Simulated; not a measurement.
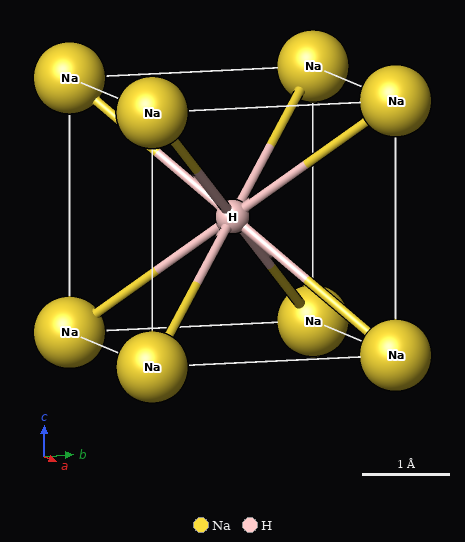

**Figure 1.** The structure (ball-and-stick view of the cell of the calculation, seen slightly off an axis). Near neighbours in the crystal (not all of them lie inside the picture): Na has 8 H at 2.57 Å; H has 8 Na at 2.57 Å.

## Run report: NaH, single-point calculation

System: NaH (Pm-3m, 2 atoms in the cell).
Method: DFT, PBE, plane waves, PAW, no spin polarisation (unnamed code).

The structure derives from a Materials Project entry.

### Input file
```yaml
crystal:
  lattice:
    - [2.964609948, 0.0, 0.0]
    - [0.0, 2.964609948, 0.0]
    - [0.0, 0.0, 2.964609948]
  atoms:
    - { symbol: Na, position: [0.0, 0.0, 0.0] }
    - { symbol: H, position: [0.5, 0.5, 0.5] }
kpoints:
  mp_grid: { grid: [10, 10, 10] }
hamiltonian:
  xc: pbe
  pseudopotentials: { kind: paw, source: jth }
scf:
  occupations: { method: gaussian, width: 0.02 }
output:
  forces: true
  eigenvalues: true
  stress: true
accuracy: medium
```

Launch command:
```bash
dft run input.yaml --threads 1 --pin off --max-ram 1331MiB --backend cpu --events-out ev --progress --plain --runs-dir out
```

### The program's output
```
Warning: [file] the checks of this Na dataset prove no rule for summing its radial tables, as where they were carried onto another mesh than they were made on, and Gregory's rule is taken, under which a leading mesh point left out moves its sums only by what lay on the interval it spanned. That does not make them correct, and they differ from Quantum ESPRESSO's on this file; a re-export a fraction of a mesh step off can move them. hamiltonian.pseudopotentials.radial_quadrature: simpson_from_first_knot sums it by `pw.x`'s rule; on a PAW file no value gives `pw.x`'s numbers. What more to know: hamiltonian.pseudopotentials.radial_quadrature, in the input reference
Warning: [file] the checks of this H dataset prove no rule for summing its radial tables, as where they were carried onto another mesh than they were made on, and Gregory's rule is taken, under which a leading mesh point left out moves its sums only by what lay on the interval it spanned. That does not make them correct, and they differ from Quantum ESPRESSO's on this file; a re-export a fraction of a mesh step off can move them. hamiltonian.pseudopotentials.radial_quadrature: simpson_from_first_knot sums it by `pw.x`'s rule; on a PAW file no value gives `pw.x`'s numbers. What more to know: hamiltonian.pseudopotentials.radial_quadrature, in the input reference
Engine: dft, x86_64-unknown-linux-gnu
Pseudopotentials: kind: paw
Pseudopotential: Na, paw, valence charge 9, recommended cutoff 1440 eV (normal), Na.paw
Pseudopotential: H, paw, valence charge 1, recommended cutoff 630 eV (normal), H.paw
Functional definition: PBE
  parameter kappa = 0.804
  parameter beta = 0.06672455060314922
  exchange = pbe_x(kappa = kappa, mu = beta*pi^2/3)
  correlation = pbe_c(beta = beta)
Crystal: 2 atoms, lattice volume = 26.056 Å³
Basis set: ecut = 1440 eV, 3239 PW (Γ), exchange–correlation on 80×80×80 points (8 copies of the dense FFT grid, shifted against one another)
Bands: 9, of which v1, the nominal top of the filled ones, is band 5 counted from 1 (4 counted from 0)
Symmetry: 48 space group operations
Space group: Pm-3m (ITA 221), of the structure as read, at distance tolerance 3.0e-5 Å
k-points: 56 of 1000
Non-local potential: Na, projectors of the file, l = 0: 2, l = 1: 2
Non-local potential: H, projectors of the file, l = 0: 2, l = 1: 1
PAW form: soft (Blöchl's): semilocal exchange-correlation on the pseudo side does not see the compensation charge
PAW one-centre angular grid: Na, 110 points (default); XC on 64 Gauss nodes
PAW one-centre angular grid: H, 110 points (default); XC on 64 Gauss nodes
Initial density: superposition of atomic densities (chi_scale 0.1, normalization cell, long waves kept (reshape's long-wave potential 0.00 eV rms))
Initial wavefunctions: pseudopotential atomic-orbital guess
Functional: x = pbe(κ = 0.804, μ = 0.2195149727645171), c = pbe(β = 0.06672455060314922)
SCF iter   1: F=—  HF=-1502.682744 eV  |F-HF|=—  |Δ(HF+E_count)|=         —  Δρ=5.25e-2  dr2=8.65e-1  ethr=3.10e-3  ⟨swp⟩=5.1  Hψ=3230  notcnv=0
preconditioner: auto → none  [insulator: Δε(μ)=2.339 eV  Ē_g=12.028 eV  σ=0.020 eV  W_gap=1.00  n_scr=6 (ndim 8)  ℏωp=10.3 eV  f_vac=0.000  D(μ)=0.00/eV (n_scr^D=0)  ε∞_Penn≈1.7]
SCF iter   2: F=—  HF=-1502.382076 eV  |F-HF|=—  |Δ(HF+E_count)|=   3.01e-1  Δρ=1.23e-2  dr2=5.68e-2  ethr=3.10e-3  ⟨swp⟩=2.0  Hψ=1191  notcnv=0
SCF iter   3: F=—  HF=-1502.367870 eV  |F-HF|=—  |Δ(HF+E_count)|=   1.42e-2  Δρ=2.84e-3  dr2=1.15e-3  ethr=5.68e-4  ⟨swp⟩=2.1  Hψ=787  notcnv=0
SCF iter   4: F=—  HF=-1502.368728 eV  |F-HF|=—  |Δ(HF+E_count)|=   8.58e-4  Δρ=8.23e-4  dr2=8.36e-5  ethr=1.15e-5  ⟨swp⟩=2.0  Hψ=784  notcnv=0
SCF iter   5: F=—  HF=-1502.368802 eV  |F-HF|=—  |Δ(HF+E_count)|=   7.43e-5  Δρ=2.82e-5  dr2=1.39e-7  ethr=8.36e-7  ⟨swp⟩=2.7  Hψ=867  notcnv=0
SCF iter   6: F=-1502.368803 eV  HF=-1502.368803 eV  |F-HF|=3.83e-10  |Δ(HF+E_count)|=   5.48e-7  Δρ=6.85e-6  dr2=5.65e-9  ethr=1.00e-9  ⟨swp⟩=5.1  Hψ=2441  notcnv=0
SCF 1 converged in 6 iterations: F = -1502.368803 eV  dr2 = 5.65e-9
  greatest PAW one-centre occupation: 0.974 electrons in one spin orbital (limit 2), on the Na atom at site 0 (counted from 0), in its partial waves of l = 0
```

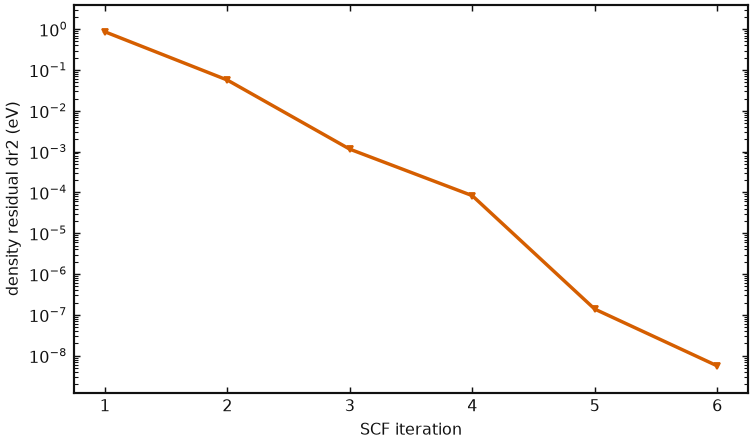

**Figure 2.** Convergence of the self-consistent field: density residual dr2 against the SCF iteration. The residual falls at every step.

```
SCF converged after 6 iterations
Free energy (F): -1502.368803 eV
Harris-Foulkes:  -1502.368803 eV  (|F-HF|=3.83e-10)
Internal energy: -1502.368803 eV  (E = F + TS)
E sigma→0 (E₀):  -1502.368803 eV
Fermi energy:    3.912045 eV
--- Per-component energies (eV) ---
  E_band       = -225.234137
  E_kinetic    = 260.290295
  E_local      = -960.466945  (includes V_loc(G=0)·N_el)
  E_nonlocal   = -357.918890
  E_hartree    = 457.019990
  E_xc         = -82.449735
  E_vxc        = -106.597044  (∫ρ·V_xc dr)
  E_paw        = -218.755298  (= ΣΔE_a)
  E_vpaw       = 25.416845  (= ΣTr[D̂ρ^β])
  E_aug_tail   = 0.000010  (compensation charges beyond the density's cutoff)
  E_ewald      = -600.088229
  E_smearing   = -0.000000  (= −TS)
  E_closure    = -0.000000  (closes the sum)
  Σ components = -1502.368803   (vs F -1502.368803, Δ=0.00e0)
--- Forces (eV/Å), atoms counted from 1 ---
  atom   1  Na    -0.00000000     0.00000000     0.00000000
  atom   2  H      0.00000000    -0.00000000    -0.00000000
  max |Σ_I F_I| component: 8.63e-32 eV/Å
--- Stress (GPa, compression-positive) ---
        0.229089       0.000000       0.000000
        0.000000       0.229089       0.000000
       -0.000000       0.000000       0.229089
  P = ⅓ Tr σ = 0.2291 GPa (2.291 kbar)
--- Band table (eV; the first three rows and the last of 56) ---
  k-point 0: bands = ["-49.3408", "-21.1781", "-21.1781", "-21.1781", "-2.4785", "11.9707", "14.5857", "14.5857", "15.8222"]
  k-point 1: bands = ["-49.3396", "-21.1947", "-21.1767", "-21.1767", "-2.3235", "11.1028", "13.4110", "14.7524", "15.9498"]
  k-point 2: bands = ["-49.3363", "-21.2380", "-21.1729", "-21.1729", "-1.8727", "8.9328", "13.3761", "15.2500", "16.3274"]
  k-point 55: bands = ["-49.3030", "-21.2971", "-21.2971", "-21.2971", "3.3891", "10.4031", "10.4031", "10.4031", "12.4625"]
```

### Results in brief

- outcome: converged
- space group (tolerance 0.01 Å): Pm-3m (221)
- electrons treated: 10
- free energy: −1502.3688 eV
- Fermi energy: 3.912 eV
- gap on the k-point mesh: 1.05 eV
- pressure: 0.23 GPa
- largest force (length of the vector): under 0.001 eV/Å
- hardware: 1 thread of an x86-64 CPU, shared host
- wall time: 3.6 s
- peak memory: 0.43 GiB

### Remarks

Settings chosen away from the usual ones: hamiltonian.pseudopotentials set to {"kind": "paw", "source": "jth"}; accuracy set to medium; basis.ecutwfc removed.
